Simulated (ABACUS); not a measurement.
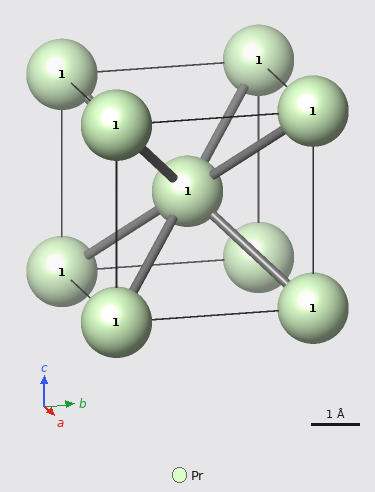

Fig. 1: The structure (ball-and-stick view of the cell 2 times as large as that of the calculation, set on its symmetry axes, seen slightly off an axis; atoms are numbered from 1 in the order of the input).

## Single-point calculation at one volume of an equation of state of Pr (part 1 of 2)

- system: Pr (Im-3m, 1 atom in the cell)
- method: Kohn-Sham DFT of a periodic cell, PBE, PseudoDojo NC SR 0.4.1 PBE standard, lanthanides 3+ (f in core), no spin polarisation (ABACUS 3.10.1)

The structure derives from a Materials Project entry. It belongs to a series of runs on one base structure; here: volume scaled by 1.06.

## The input
```
INPUT_PARAMETERS
suffix              Pr
calculation         scf
basis_type          lcao
pseudo_dir          ./
orbital_dir         ./
symmetry            1
dft_functional      pbe
ecutwfc             100
pseudo_rcut         10
nspin               1
nbands              10
ks_solver           genelpa
smearing_method     fd
smearing_sigma      0.00367493
scf_thr             1e-07
scf_nmax            100
mixing_type         broyden
mixing_beta         0.7
cal_force           1
cal_stress          1
out_mul             1
```

## File STRU
```
ATOMIC_SPECIES
Pr 140.9077 Pr.upf

NUMERICAL_ORBITAL
Pr_confined-atom_8au_2s1p1d.orb

LATTICE_CONSTANT
1.8897261246

LATTICE_VECTORS
-2.1385075419 2.1385075419 2.1385075419
2.1385075419 -2.1385075419 2.1385075419
2.1385075419 2.1385075419 -2.1385075419

ATOMIC_POSITIONS
Direct

Pr
0.0
1
0.0000000000 0.0000000000 0.0000000000 1 1 1
```

## File KPT
```
K_POINTS
0
Gamma
8 8 8 0 0 0
```

Machine: 4 threads of Intel Xeon (Sapphire Rapids), 16 GiB of memory available, shared host.

Run as:
```bash
OMP_NUM_THREADS=1 mpirun -np 4 abacus > log
```

## What the program printed
```
ABACUS v3.10.1

               Atomic-orbital Based Ab-initio Computation at UStc

 ------------------------------------------------------------------------------------

 READING GENERAL INFORMATION
                           global_out_dir = OUT.Pr/
                           global_in_card = INPUT
                               pseudo_dir = ./
                              orbital_dir = ./
                                    DSIZE = 4
                                    GSIZE = 1

 READING UNITCELL INFORMATION
                                    ntype = 1
                  lattice constant (Bohr) = 1.88973
              lattice constant (Angstrom) = 1

 READING ATOM TYPE 1
                               atom label = Pr
                      L=0, number of zeta = 2
                      L=1, number of zeta = 1
                      L=2, number of zeta = 1
             number of atom for this type = 1

                        TOTAL ATOM NUMBER = 1
DIRECT COORDINATES
    atom                   x                   y                   z     mag                  vx                  vy                  vz
taud_Pr1            0.0000000000        0.0000000000        0.0000000000  0.0000        0.0000000000        0.0000000000        0.0000000000

                          Volume (Bohr^3) = 263.991
                             Volume (A^3) = 39.1194

 Lattice vectors: (Cartesian coordinate: in unit of a_0)
             -2.13851            +2.13851            +2.13851
             +2.13851            -2.13851            +2.13851
             +2.13851            +2.13851            -2.13851
 Reciprocal vectors: (Cartesian coordinate: in unit of 2 pi/a_0)
                   +0           +0.233808           +0.233808
            +0.233808                  +0           +0.233808
            +0.233808           +0.233808                  +0
 The esolver type has been set to : ksdft_lcao

                PAO radial cut off (Bohr) = 10

 Read in pseudopotential file is Pr.upf
                     pseudopotential type = NC
          exchange-correlation functional = PBE
                 nonlocal core correction = 1
                        valence electrons = 11
                                     lmax = 3
                           number of zeta = 4
                     number of projectors = 7
                           L of projector = 0
                           L of projector = 0
                           L of projector = 1
                           L of projector = 1
                           L of projector = 2
                           L of projector = 2
                           L of projector = 3
     initial pseudo atomic orbital number = 10

 SETUP THE ELECTRONS NUMBER
            electron number of element Pr = 11
      total electron number of element Pr = 11
            AUTOSET number of electrons:  = 11
                           occupied bands = 6
                                   NLOCAL = 10
                                   NBANDS = 10
                                   NBANDS = 10
                                   NLOCAL = 10

%%%%%%%%%%%%%%%%%%%%%%%%%%%%%%%%%%%%%%%%%%%%%%%%%%%%%%%%%%%%%%%%%%%%%%%%%%%%%%%%%%%%%%%%%%%%%%%%%%%%%%%%%%
 Warning: the number of valence electrons in pseudopotential > 5 for Pr: [Xe] 4f3 6s2
 Pseudopotentials with additional electrons can yield (more) accurate outcomes, but may be less efficient.
 If you're confident that your chosen pseudopotential is appropriate, you can safely ignore this warning.
%%%%%%%%%%%%%%%%%%%%%%%%%%%%%%%%%%%%%%%%%%%%%%%%%%%%%%%%%%%%%%%%%%%%%%%%%%%%%%%%%%%%%%%%%%%%%%%%%%%%%%%%%%

 SETUP THE PLANE WAVE BASIS
 energy cutoff for charge/potential (unit:Ry) = 400
            fft grid for charge/potential = [ 45, 45, 45 ]
                        fft grid division = [ 3, 3, 3 ]
        big fft grid for charge/potential = [ 15, 15, 15 ]
                                     nbxx = 900
                                     nrxx = 24300

 SETUP PLANE WAVES FOR CHARGE/POTENTIAL
                    number of plane waves = 35529
                         number of sticks = 1465

 PARALLEL PW FOR CHARGE/POTENTIAL
     PROC   COLUMNS(POT)             PW
        1            366           8882
        2            367           8884
        3            366           8881
        4            366           8882
 --------------- sum -------------------
        4           1465          35529
                            number of |g| = 302
                                  max |g| = 36.0797
                                  min |g| = 0.109332

----------- Double Check Mixing Parameters Begin ------------
mixing_type: broyden
mixing_beta: 0.7
mixing_gg0: 1
mixing_gg0_min: 0.1
mixing_ndim: 8
----------- Double Check Mixing Parameters End ------------

 LATTICE VECTORS: (CARTESIAN COORDINATE: IN UNIT OF A0)
             -2.13851            +2.13851            +2.13851
             +2.13851            -2.13851            +2.13851
             +2.13851            +2.13851            -2.13851
                       right hand lattice = 1
                                   NORM_A = 3.704
                                   NORM_B = 3.704
                                   NORM_C = 3.704
                           ALPHA (DEGREE) = 109.471
                           BETA  (DEGREE) = 109.471
                           GAMMA (DEGREE) = 109.471

 The lattice vectors have been changed (STRU_SIMPLE.cif)

(for optimal symmetric configuration:)
                             BRAVAIS TYPE = 2
                     BRAVAIS LATTICE NAME = 02. Cubic I (body-centered)
                                    ibrav = 2
                                    IBRAV = 2
                                  BRAVAIS = BODY CENTERED CUBIC
                       LATTICE CONSTANT A = 4.27702
Original cell was already a primitive cell.
                        ROTATION MATRICES = 48
              PURE POINT GROUP OPERATIONS = 48
                   SPACE GROUP OPERATIONS = 48
                              POINT GROUP = O_h
               POINT GROUP IN SPACE GROUP = O_h

 SETUP K-POINTS
                                    nspin = 1
                   Input type of k points = Monkhorst-Pack(Gamma)
                                   nkstot = 512
                       right hand lattice = 1
(for reciprocal lattice: )
                             BRAVAIS TYPE = 3
                     BRAVAIS LATTICE NAME = 03. Cubic F (face-centered)
                                    ibrav = 3
                       right hand lattice = 1
(for k-lattice: )
                             BRAVAIS TYPE = 3
                     BRAVAIS LATTICE NAME = 03. Cubic F (face-centered)
                                    ibrav = 3
                       right hand lattice = 1
                        ROTATION MATRICES = 48
                               nkstot_ibz = 29
K-POINTS REDUCTION ACCORDING TO SYMMETRY
     IBZ    DIRECT_X    DIRECT_Y    DIRECT_Z  WEIGHT  ibz2bz
       1  0.00000000  0.00000000  0.00000000  0.0020       0
       2 -0.12500000  0.12500000  0.00000000  0.0234       1
       3 -0.25000000  0.25000000  0.00000000  0.0234       2
       4 -0.37500000  0.37500000  0.00000000  0.0234       3
       5  0.50000000  0.50000000  0.00000000  0.0117       4
       6 -0.25000000  0.12500000  0.12500000  0.0469       9
       7 -0.12500000  0.37500000 -0.25000000  0.0938      10
       8  0.50000000  0.37500000  0.12500000  0.0938      11
       9  0.50000000  0.25000000  0.25000000  0.0469      18
      10  0.37500000  0.37500000  0.25000000  0.0469      19
      11 -0.12500000  0.37500000 -0.12500000  0.0156      73
      12  0.50000000  0.25000000  0.12500000  0.0469      74
      13  0.37500000  0.37500000  0.12500000  0.0234      75
      14 -0.12500000  0.12500000  0.12500000  0.0117      79
      15  0.37500000  0.25000000  0.25000000  0.0469      82
      16 -0.25000000  0.12500000  0.25000000  0.0469      86
      17 -0.37500000  0.37500000  0.12500000  0.0469      93
      18 -0.37500000  0.25000000  0.25000000  0.0469      94
      19  0.50000000  0.50000000  0.12500000  0.0234     100
      20  0.50000000  0.37500000  0.25000000  0.0938     101
      21  0.37500000  0.37500000  0.37500000  0.0156     109
      22  0.25000000  0.25000000  0.25000000  0.0039     146
      23  0.25000000  0.25000000 -0.25000000  0.0117     150
      24 -0.37500000  0.37500000  0.25000000  0.0469     157
      25  0.50000000  0.50000000  0.25000000  0.0234     164
      26  0.50000000  0.37500000  0.37500000  0.0469     165
      27 -0.37500000  0.37500000  0.37500000  0.0117     221
      28  0.50000000  0.50000000  0.37500000  0.0234     228
      29  0.50000000  0.50000000  0.50000000  0.0020     292

                               nkstot now = 29
[... K-POINTS DIRECT COORDINATES: 29 rows ...]

           k-point number in this process = 29
       minimum distributed K point number = 29
[... stars of the k points ...]

[... K-POINTS CARTESIAN COORDINATES: 29 rows ...]

[... K-POINTS DIRECT COORDINATES: 29 rows ...]

 SETUP PLANE WAVES FOR WAVE FUNCTIONS
     energy cutoff for wavefunc (unit:Ry) = 100
              fft grid for wave functions = [ 45, 45, 45 ]
                    number of plane waves = 6531
                         number of sticks = 471

 PARALLEL PW FOR WAVE FUNCTIONS
     PROC   COLUMNS(POT)             PW
        1            118           1634
        2            117           1632
        3            118           1633
        4            118           1632
 --------------- sum -------------------
        4            471           6531

 SET NONLOCAL PSEUDOPOTENTIAL PROJECTORS
 max number of nonlocal projetors among all species is 7

 -------------------------------------------
 SELF-CONSISTENT
 -------------------------------------------

 SETUP SEARCHING RADIUS FOR PROGRAM TO SEARCH ADJACENT ATOMS
                  longest orb rcut (Bohr) = 8
   longest nonlocal projector rcut (Bohr) = 2.54
                     search radius (Bohr) = 21.1
              searching radius is (Bohr)) = 21.1
         searching radius unit is (Bohr)) = 1.89
                         PeriodicBoundary = 1
                        Radius(unit:lat0) = 11.2
                                   glayer = [ 5, 5, 5 ]
                             glayer_minus = [ 4, 4, 4 ]

Find the coordinate range of the input atom(unit:lat0).
                                  min_tau = [ -25.7, -25.7, -25.7 ]
                                  max_tau = [ 25.7, 25.7, 25.7 ]
                                BoxNumber = [ 9, 9, 9 ]

 SETUP EXTENDED REAL SPACE GRID FOR GRID INTEGRATION
                          real space grid = [ 45, 45, 45 ]
                 big cell numbers in grid = [ 15, 15, 15 ]
             meshcell numbers in big cell = [ 3, 3, 3 ]
                        extended fft grid = [ 21, 21, 21 ]
                dimension of extened grid = [ 58, 58, 58 ]
                            UnitCellTotal = 125
              Atom number in sub-FFT-grid = 1
    Local orbitals number in sub-FFT-grid = 10
                                ParaV.nnr = 1625
                                 init_chg = atomic

 LCAO ALGORITHM --------------- ION=   1  ELEC=   1--------------------------------

 Density error is 0.025219111939
----------------------------------------------------------
     Energy           Rydberg                 eV
----------------------------------------------------------
 E_KohnSham     -73.6470910979       -1002.0200800568
 E_Harris       -73.4451772933       -999.2729018089
 E_Fermi        0.7402851841         10.0720966482
----------------------------------------------------------
```

The PBE equation of state behind this took 1.2 s (wall time) on 4 MPI ranks of Intel Xeon Platinum 8488C (Sapphire Rapids). The machine was shared with other jobs.
